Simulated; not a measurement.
**Ti₃O: geometry relaxation (part 1 of 2)**

The run: geometry relaxation of Ti₃O (slab, 4 atoms in the cell). Method and program: DFT PBE, scalar-relativistic, plane waves, PAW, PAW set soft_1, no spin polarisation.

The structure derives from an entry of the Crystallography Open Database. The input holds or restrains some coordinates. Forces given for the steps count only the free coordinates.

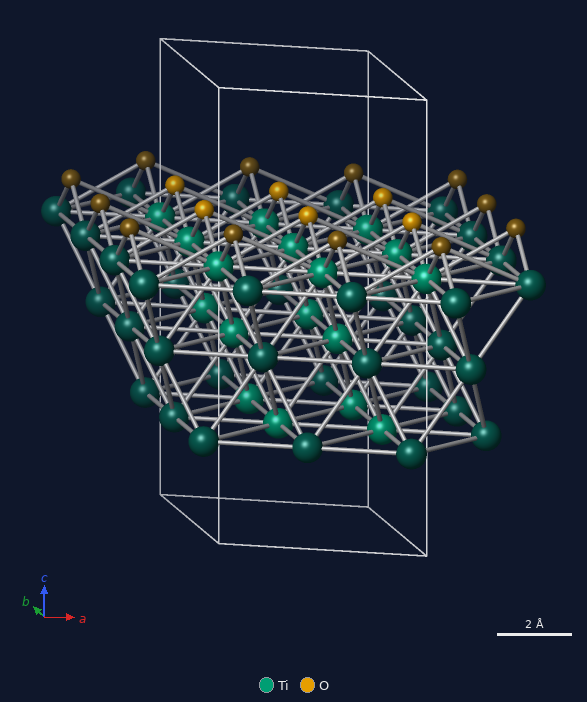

**Figure 1.** The starting structure (ball-and-stick view of the 2 × 2 repeat of the cell, with the vacuum cut short, seen slightly off an axis; neighbours outside the cell are drawn fainter). An atom can appear more than once, as a periodic image.

Input file:
```yaml
crystal:
  lattice:
    - [2.9075446938, 0.0, 0.0]
    - [-1.4537723469, 2.5180075675, 0.0]
    - [0.0, 0.0, 19.9935259089]
  atoms:
    - { symbol: Ti, position: [0.6666666667, 0.3333333333, 0.2000647619] }
    - { symbol: Ti, position: [0.3333333333, 0.6666666667, 0.3124429307] }
    - { symbol: Ti, position: [0.0, 0.0, 0.4248138096] }
    - { symbol: O, position: [0.0, 0.5, 0.4868338858] }
basis:
  ecutwfc: 420
kpoints:
  mp_grid: { grid: [9, 9, 1] }
hamiltonian:
  xc: pbe
  pseudopotentials: { kind: paw, paw: { folder: soft_1 } }
scf:
  occupations: { method: gaussian, width: 0.1 }
output:
  forces: true
  eigenvalues: true
relax:
  adjacent_minimum: "off"
  f_tol: 0.025
  max_steps: 16
  constraints: [{ sites: [0, 1, 2] }, { sites: [3], fix: xy }]
efield:
  axis: 3
  dipole_correction: true
  ramp_width: 0.04
```

Launch command:
```bash
dft run input.yaml --threads 1 --pin off --max-ram 3072MiB --backend cpu --events-out ev --progress --plain --runs-dir out
```

What the program printed:
```
Engine: dft, aarch64-unknown-linux-gnu
Pseudopotentials: kind: paw
Pseudopotential: Ti, paw, valence charge 12, recommended cutoff 420 eV (normal), [file]
Pseudopotential: O, paw, valence charge 6, recommended cutoff 420 eV (normal), [file]
Functional definition: PBE
  parameter kappa = 0.804
  parameter beta = 0.06672455060314922
  exchange = pbe_x(kappa = kappa, mu = beta*pi^2/3)
  correlation = pbe_c(beta = beta)
Crystal: 4 atoms, lattice volume = 146.377 Å³
Basis set: ecut = 420 eV, 2839 PW (Γ), exchange–correlation on 40×40×270 points (8 copies of the dense FFT grid, shifted against one another)
Bands: 26, of which v1, the nominal top of the filled ones, is band 21 counted from 1 (20 counted from 0)
Symmetry: 2 space group operations
Space group: Cm (ITA 8), of the structure as read, at distance tolerance 5.3e-5 Å
k-points: 25 of 81 (time reversal used)
Non-local potential: Ti, projectors of the file, l = 0: 3, l = 1: 2, l = 2: 3, l = 3: 1
Non-local potential: O, projectors of the file, l = 0: 2, l = 1: 2, l = 2: 1
PAW form: soft (Blöchl's): semilocal exchange-correlation on the pseudo side does not see the compensation charge
PAW one-centre angular grid: Ti, 590 points (default); XC on 64 Gauss nodes
PAW one-centre angular grid: O, 110 points (default); XC on 64 Gauss nodes
Initial density: superposition of atomic densities (neutral atoms: chi_scale 0, normalization atom)
Initial wavefunctions: pseudopotential atomic-orbital guess
Functional: x = pbe(κ = 0.804, μ = 0.2195149727645171), c = pbe(β = 0.06672455060314922)
SCF iter   1: F=—  HF=-8070.145228 eV  |F-HF|=—  |Δ(HF+E_count)|=         —  Δρ=8.51e-2  dr2=4.70e1  ethr=3.10e-3  p=-0.000 e·Å  D=-1.80e-8 V/Å  ΔV_dip=0.00 eV  dr2_dipole=1.45e1  V_vac-E_F(+/−)=8.41/8.41 eV  ⟨swp⟩=7.6  Hψ=3314  notcnv=0
efield: sawtooth ramp at fractional position 0.8234 (placed from the atoms, in the widest stretch of the axis that holds none; the zero of the levels goes with the place), width 0.0400; the density the first Hamiltonian is built on has a dipole p = -0.000 e·Å; the dipole correction subtracts the counter field D = -1.80e-8 V/Å, which shifts the + side's vacuum level by +0.00 eV against the − side's; the planar-averaged density in the ramp window peaks in size at 8.6e-7 e/Å³
preconditioner: auto → LDOS  [metal: Δε(μ)=0.005 eV  Ē_g=4.431 eV  σ=0.100 eV  W_gap=0.03  n_scr=14 (ndim 8)  ℏωp=12.3 eV  f_vac=0.533  D(μ)=4.05/eV (n_scr^D=14)  β→1.0]
SCF iter   2: F=—  HF=-8070.193968 eV  |F-HF|=—  |Δ(HF+E_count)|=   4.87e-2  Δρ=9.71e-2  dr2=8.57e1  ethr=3.10e-3  p=-0.285 e·Å  D=-3.52e-1 V/Å  ΔV_dip=7.04 eV  dr2_dipole=3.59e1  V_vac-E_F(+/−)=7.12/0.08 eV  ⟨swp⟩=8.4  Hψ=2368  notcnv=0  defer=16
SCF iter   3: F=—  HF=-8066.407241 eV  |F-HF|=—  |Δ(HF+E_count)|=    3.79e0  Δρ=1.43e-2  dr2=4.13e-1  ethr=3.10e-3  p=-0.126 e·Å  D=-1.55e-1 V/Å  ΔV_dip=3.11 eV  dr2_dipole=7.78e-2  V_vac-E_F(+/−)=7.11/4.01 eV  ⟨swp⟩=7.2  Hψ=2303  notcnv=0  defer=6
SCF iter   4: F=—  HF=-8066.388086 eV  |F-HF|=—  |Δ(HF+E_count)|=   1.92e-2  Δρ=4.85e-3  dr2=4.63e-2  ethr=9.82e-4  p=-0.121 e·Å  D=-1.50e-1 V/Å  ΔV_dip=2.99 eV  dr2_dipole=5.93e-3  V_vac-E_F(+/−)=7.49/4.50 eV  ⟨swp⟩=3.0  Hψ=1269  notcnv=0  defer=4
SCF iter   5: F=—  HF=-8066.387803 eV  |F-HF|=—  |Δ(HF+E_count)|=   2.83e-4  Δρ=1.97e-3  dr2=7.71e-2  ethr=1.10e-4  p=-0.121 e·Å  D=-1.50e-1 V/Å  ΔV_dip=2.99 eV  dr2_dipole=3.79e-2  V_vac-E_F(+/−)=7.42/4.43 eV  ⟨swp⟩=3.0  Hψ=1186  notcnv=0  defer=3
SCF iter   6: F=—  HF=-8066.387892 eV  |F-HF|=—  |Δ(HF+E_count)|=   8.83e-5  Δρ=1.47e-3  dr2=3.17e-2  ethr=1.10e-4  p=-0.118 e·Å  D=-1.46e-1 V/Å  ΔV_dip=2.93 eV  dr2_dipole=1.64e-2  V_vac-E_F(+/−)=7.41/4.48 eV  ⟨swp⟩=1.0  Hψ=656  notcnv=0  defer=3
SCF iter   7: F=—  HF=-8066.387634 eV  |F-HF|=—  |Δ(HF+E_count)|=   2.57e-4  Δρ=5.78e-4  dr2=1.03e-3  ethr=7.55e-5  p=-0.115 e·Å  D=-1.42e-1 V/Å  ΔV_dip=2.84 eV  dr2_dipole=3.05e-4  V_vac-E_F(+/−)=7.39/4.55 eV  ⟨swp⟩=1.0  Hψ=647  notcnv=0  defer=3
SCF iter   8: F=—  HF=-8066.387732 eV  |F-HF|=—  |Δ(HF+E_count)|=   9.80e-5  Δρ=2.89e-4  dr2=2.43e-4  ethr=2.45e-6  p=-0.113 e·Å  D=-1.40e-1 V/Å  ΔV_dip=2.79 eV  dr2_dipole=9.68e-8  V_vac-E_F(+/−)=7.37/4.58 eV  ⟨swp⟩=2.4  Hψ=867  notcnv=0  defer=3
SCF iter   9: F=—  HF=-8066.387730 eV  |F-HF|=—  |Δ(HF+E_count)|=   2.91e-6  Δρ=9.06e-5  dr2=8.81e-5  ethr=5.78e-7  p=-0.113 e·Å  D=-1.39e-1 V/Å  ΔV_dip=2.79 eV  dr2_dipole=4.64e-5  V_vac-E_F(+/−)=7.37/4.58 eV  ⟨swp⟩=2.1  Hψ=879  notcnv=0  defer=3
SCF iter  10: F=-8066.387721 eV  HF=-8066.387734 eV  |F-HF|=1.36e-5  |Δ(HF+E_count)|=   4.71e-6  Δρ=3.61e-5  dr2=1.10e-5  ethr=3.72e-8  p=-0.113 e·Å  D=-1.39e-1 V/Å  ΔV_dip=2.78 eV  dr2_dipole=4.95e-6  V_vac-E_F(+/−)=7.37/4.59 eV  ⟨swp⟩=10.6  Hψ=3626  notcnv=0
SCF 1 converged in 10 iterations: F = -8066.387721 eV  dr2 = 1.10e-5
  greatest PAW one-centre occupation: 0.999 electrons in one spin orbital (limit 2), on the Ti atom at site 0 (counted from 0), in its partial waves of l = 0
relax step   1: F+E_penalty+E_count = -8066.38772073 eV  Δ(F+E_penalty+E_count) = +0.000e0 eV  max|allowed force component| = 2.877e0 eV/Å  Δτ_max = 0.0000 Å  (10 SCF iters, dr2 threshold 1.56e-5 eV, accepted)
Initial density: handed on by an earlier stage of this run
Initial wavefunctions: those handed on with the density
iter 1 solved again at ethr=1.78e-4 eV; its pass at ethr=3.10e-3 eV (dr2=7.47e-2 eV) is discarded
SCF iter   1: F=—  HF=-8066.617917 eV  |F-HF|=—  |Δ(HF+E_count)|=         —  Δρ=5.86e-3  dr2=7.28e-2  ethr=1.78e-4  p=-0.113 e·Å  D=-1.39e-1 V/Å  ΔV_dip=2.78 eV  dr2_dipole=2.01e-2  V_vac-E_F(+/−)=7.36/4.58 eV  ⟨swp⟩=2.0  Hψ=2421  notcnv=0  defer=3
efield: sawtooth ramp at fractional position 0.8234 (handed on by an earlier solve), width 0.0400; the density the first Hamiltonian is built on has a dipole p = -0.113 e·Å; the dipole correction subtracts the counter field D = -1.39e-1 V/Å, which shifts the + side's vacuum level by +2.78 eV against the − side's; the planar-averaged density in the ramp window peaks in size at 5.3e-6 e/Å³
preconditioner: auto → LDOS  [metal: Δε(μ)=0.017 eV  Ē_g=5.251 eV  σ=0.100 eV  W_gap=0.10  n_scr=14 (ndim 8)  ℏωp=13.0 eV  f_vac=0.550  D(μ)=6.93/eV (n_scr^D=72)  β→1.0]
SCF iter   2: F=—  HF=-8066.600864 eV  |F-HF|=—  |Δ(HF+E_count)|=   1.71e-2  Δρ=3.67e-3  dr2=1.88e-2  ethr=1.73e-4  p=-0.078 e·Å  D=-9.68e-2 V/Å  ΔV_dip=1.94 eV  dr2_dipole=2.87e-4  V_vac-E_F(+/−)=6.53/4.59 eV  ⟨swp⟩=2.9  Hψ=1049  notcnv=0  defer=3
SCF iter   3: F=—  HF=-8066.595987 eV  |F-HF|=—  |Δ(HF+E_count)|=   4.88e-3  Δρ=4.98e-4  dr2=7.98e-4  ethr=4.49e-5  p=-0.089 e·Å  D=-1.10e-1 V/Å  ΔV_dip=2.21 eV  dr2_dipole=4.07e-5  V_vac-E_F(+/−)=6.80/4.59 eV  ⟨swp⟩=2.7  Hψ=984  notcnv=0  defer=3
SCF iter   4: F=—  HF=-8066.595875 eV  |F-HF|=—  |Δ(HF+E_count)|=   1.12e-4  Δρ=1.36e-4  dr2=3.16e-5  ethr=1.90e-6  p=-0.088 e·Å  D=-1.09e-1 V/Å  ΔV_dip=2.18 eV  dr2_dipole=2.05e-7  V_vac-E_F(+/−)=6.77/4.59 eV  ⟨swp⟩=3.0  Hψ=998  notcnv=0  defer=3
SCF iter   5: F=—  HF=-8066.595898 eV  |F-HF|=—  |Δ(HF+E_count)|=   2.29e-5  Δρ=1.09e-4  dr2=4.66e-5  ethr=7.52e-8  p=-0.088 e·Å  D=-1.09e-1 V/Å  ΔV_dip=2.17 eV  dr2_dipole=4.72e-6  V_vac-E_F(+/−)=6.76/4.59 eV  ⟨swp⟩=9.2  Hψ=3008  notcnv=0
SCF iter   6: F=-8066.595892 eV  HF=-8066.595899 eV  |F-HF|=6.94e-6  |Δ(HF+E_count)|=   9.48e-7  Δρ=3.81e-5  dr2=7.02e-6  ethr=7.52e-8  p=-0.088 e·Å  D=-1.08e-1 V/Å  ΔV_dip=2.17 eV  dr2_dipole=5.92e-7  V_vac-E_F(+/−)=6.76/4.59 eV  ⟨swp⟩=5.0  Hψ=2259  notcnv=0
SCF 2 converged in 6 iterations: F = -8066.595892 eV  dr2 = 7.02e-6
relax step   2: F+E_penalty+E_count = -8066.59589195 eV  Δ(F+E_penalty+E_count) = -2.082e-1 eV  max|allowed force component| = 1.119e0 eV/Å  Δτ_max = 0.1024 Å  (6 SCF iters, dr2 threshold 1.00e-4 eV, accepted)
SCF iter   1: F=—  HF=-8066.636286 eV  |F-HF|=—  |Δ(HF+E_count)|=         —  Δρ=3.53e-3  dr2=3.55e-2  ethr=5.78e-4  p=-0.088 e·Å  D=-1.08e-1 V/Å  ΔV_dip=2.17 eV  dr2_dipole=1.18e-2  V_vac-E_F(+/−)=6.76/4.59 eV  ⟨swp⟩=2.9  Hψ=1457  notcnv=0  defer=3
efield: sawtooth ramp at fractional position 0.8234 (handed on by an earlier solve), width 0.0400; the density the first Hamiltonian is built on has a dipole p = -0.088 e·Å; the dipole correction subtracts the counter field D = -1.08e-1 V/Å, which shifts the + side's vacuum level by +2.17 eV against the − side's; the planar-averaged density in the ramp window peaks in size at 5.9e-6 e/Å³
preconditioner: auto → LDOS  [metal: Δε(μ)=0.009 eV  Ē_g=5.417 eV  σ=0.100 eV  W_gap=0.05  n_scr=14 (ndim 8)  ℏωp=13.0 eV  f_vac=0.552  D(μ)=6.94/eV (n_scr^D=72)  β→1.0]
SCF iter   2: F=—  HF=-8066.628867 eV  |F-HF|=—  |Δ(HF+E_count)|=   7.42e-3  Δρ=2.38e-3  dr2=7.62e-3  ethr=8.46e-5  p=-0.067 e·Å  D=-8.26e-2 V/Å  ΔV_dip=1.65 eV  dr2_dipole=1.88e-4  V_vac-E_F(+/−)=6.25/4.59 eV  ⟨swp⟩=2.5  Hψ=1203  notcnv=0  defer=2
SCF iter   3: F=—  HF=-8066.626969 eV  |F-HF|=—  |Δ(HF+E_count)|=   1.90e-3  Δρ=4.01e-4  dr2=5.36e-4  ethr=1.81e-5  p=-0.073 e·Å  D=-9.04e-2 V/Å  ΔV_dip=1.81 eV  dr2_dipole=1.01e-5  V_vac-E_F(+/−)=6.40/4.60 eV  ⟨swp⟩=2.7  Hψ=917  notcnv=0  defer=2
SCF iter   4: F=—  HF=-8066.626915 eV  |F-HF|=—  |Δ(HF+E_count)|=   5.38e-5  Δρ=1.22e-4  dr2=4.23e-5  ethr=1.86e-7  p=-0.072 e·Å  D=-8.90e-2 V/Å  ΔV_dip=1.78 eV  dr2_dipole=5.95e-8  V_vac-E_F(+/−)=6.37/4.59 eV  ⟨swp⟩=7.6  Hψ=3583  notcnv=0
SCF iter   5: F=-8066.626900 eV  HF=-8066.626933 eV  |F-HF|=3.34e-5  |Δ(HF+E_count)|=   1.84e-5  Δρ=8.75e-5  dr2=3.33e-5  ethr=1.01e-7  p=-0.072 e·Å  D=-8.87e-2 V/Å  ΔV_dip=1.77 eV  dr2_dipole=4.22e-6  V_vac-E_F(+/−)=6.37/4.59 eV  ⟨swp⟩=6.0  Hψ=2566  notcnv=0
SCF 3 converged in 5 iterations: F = -8066.626900 eV  dr2 = 3.33e-5
relax step   3: F+E_penalty+E_count = -8066.62689989 eV  Δ(F+E_penalty+E_count) = -3.101e-2 eV  max|allowed force component| = 8.763e-2 eV/Å  Δτ_max = 0.0591 Å  (5 SCF iters, dr2 threshold 7.83e-5 eV, accepted)
SCF iter   1: F=—  HF=-8066.627100 eV  |F-HF|=—  |Δ(HF+E_count)|=         —  Δρ=2.49e-4  dr2=2.38e-4  ethr=4.02e-6  p=-0.072 e·Å  D=-8.87e-2 V/Å  ΔV_dip=1.77 eV  dr2_dipole=1.10e-4  V_vac-E_F(+/−)=6.37/4.60 eV  ⟨swp⟩=2.0  Hψ=1216  notcnv=0
efield: sawtooth ramp at fractional position 0.8234 (handed on by an earlier solve), width 0.0400; the density the first Hamiltonian is built on has a dipole p = -0.072 e·Å; the dipole correction subtracts the counter field D = -8.87e-2 V/Å, which shifts the + side's vacuum level by +1.77 eV against the − side's; the planar-averaged density in the ramp window peaks in size at 6.2e-6 e/Å³
preconditioner: auto → LDOS  [metal: Δε(μ)=0.016 eV  Ē_g=5.439 eV  σ=0.100 eV  W_gap=0.09  n_scr=14 (ndim 8)  ℏωp=13.0 eV  f_vac=0.552  D(μ)=6.89/eV (n_scr^D=72)  β→1.0]
SCF iter   2: F=—  HF=-8066.627073 eV  |F-HF|=—  |Δ(HF+E_count)|=   2.66e-5  Δρ=1.68e-4  dr2=4.74e-5  ethr=5.66e-7  p=-0.073 e·Å  D=-9.05e-2 V/Å  ΔV_dip=1.81 eV  dr2_dipole=6.78e-7  V_vac-E_F(+/−)=6.40/4.59 eV  ⟨swp⟩=2.2  Hψ=1040  notcnv=0
SCF iter   3: F=—  HF=-8066.627118 eV  |F-HF|=—  |Δ(HF+E_count)|=   4.52e-5  Δρ=3.29e-5  dr2=4.39e-6  ethr=1.13e-7  p=-0.073 e·Å  D=-8.99e-2 V/Å  ΔV_dip=1.80 eV  dr2_dipole=1.84e-6  V_vac-E_F(+/−)=6.39/4.59 eV  ⟨swp⟩=2.6  Hψ=1000  notcnv=0
SCF iter   4: F=—  HF=-8066.627119 eV  |F-HF|=—  |Δ(HF+E_count)|=   5.38e-7  Δρ=1.31e-5  dr2=6.92e-7  ethr=1.05e-8  p=-0.073 e·Å  D=-9.00e-2 V/Å  ΔV_dip=1.80 eV  dr2_dipole=1.65e-8  V_vac-E_F(+/−)=6.39/4.59 eV  ⟨swp⟩=2.4  Hψ=1073  notcnv=0
SCF iter   5: F=-8066.627119 eV  HF=-8066.627119 eV  |F-HF|=1.13e-7  |Δ(HF+E_count)|=   7.01e-8  Δρ=4.45e-6  dr2=8.83e-8  ethr=2.38e-10  p=-0.073 e·Å  D=-9.00e-2 V/Å  ΔV_dip=1.80 eV  dr2_dipole=7.27e-9  V_vac-E_F(+/−)=6.39/4.59 eV  ⟨swp⟩=5.1  Hψ=3006  notcnv=0
SCF 4 converged in 5 iterations: F = -8066.627119 eV  dr2 = 8.83e-8
relax step   4: F+E_penalty+E_count = -8066.62711922 eV  Δ(F+E_penalty+E_count) = -2.193e-4 eV  max|allowed force component| = 2.245e-3 eV/Å  Δτ_max = 0.0041 Å  (5 SCF iters, accepted)
```

Timing: a run of the PBE relaxation behind this (4 atoms in its input) needed 47 s of wall time on one thread of Arm Neoverse V1, with a peak memory of 0.38 GiB. The host was shared, so the time is rough. The program was a development build.
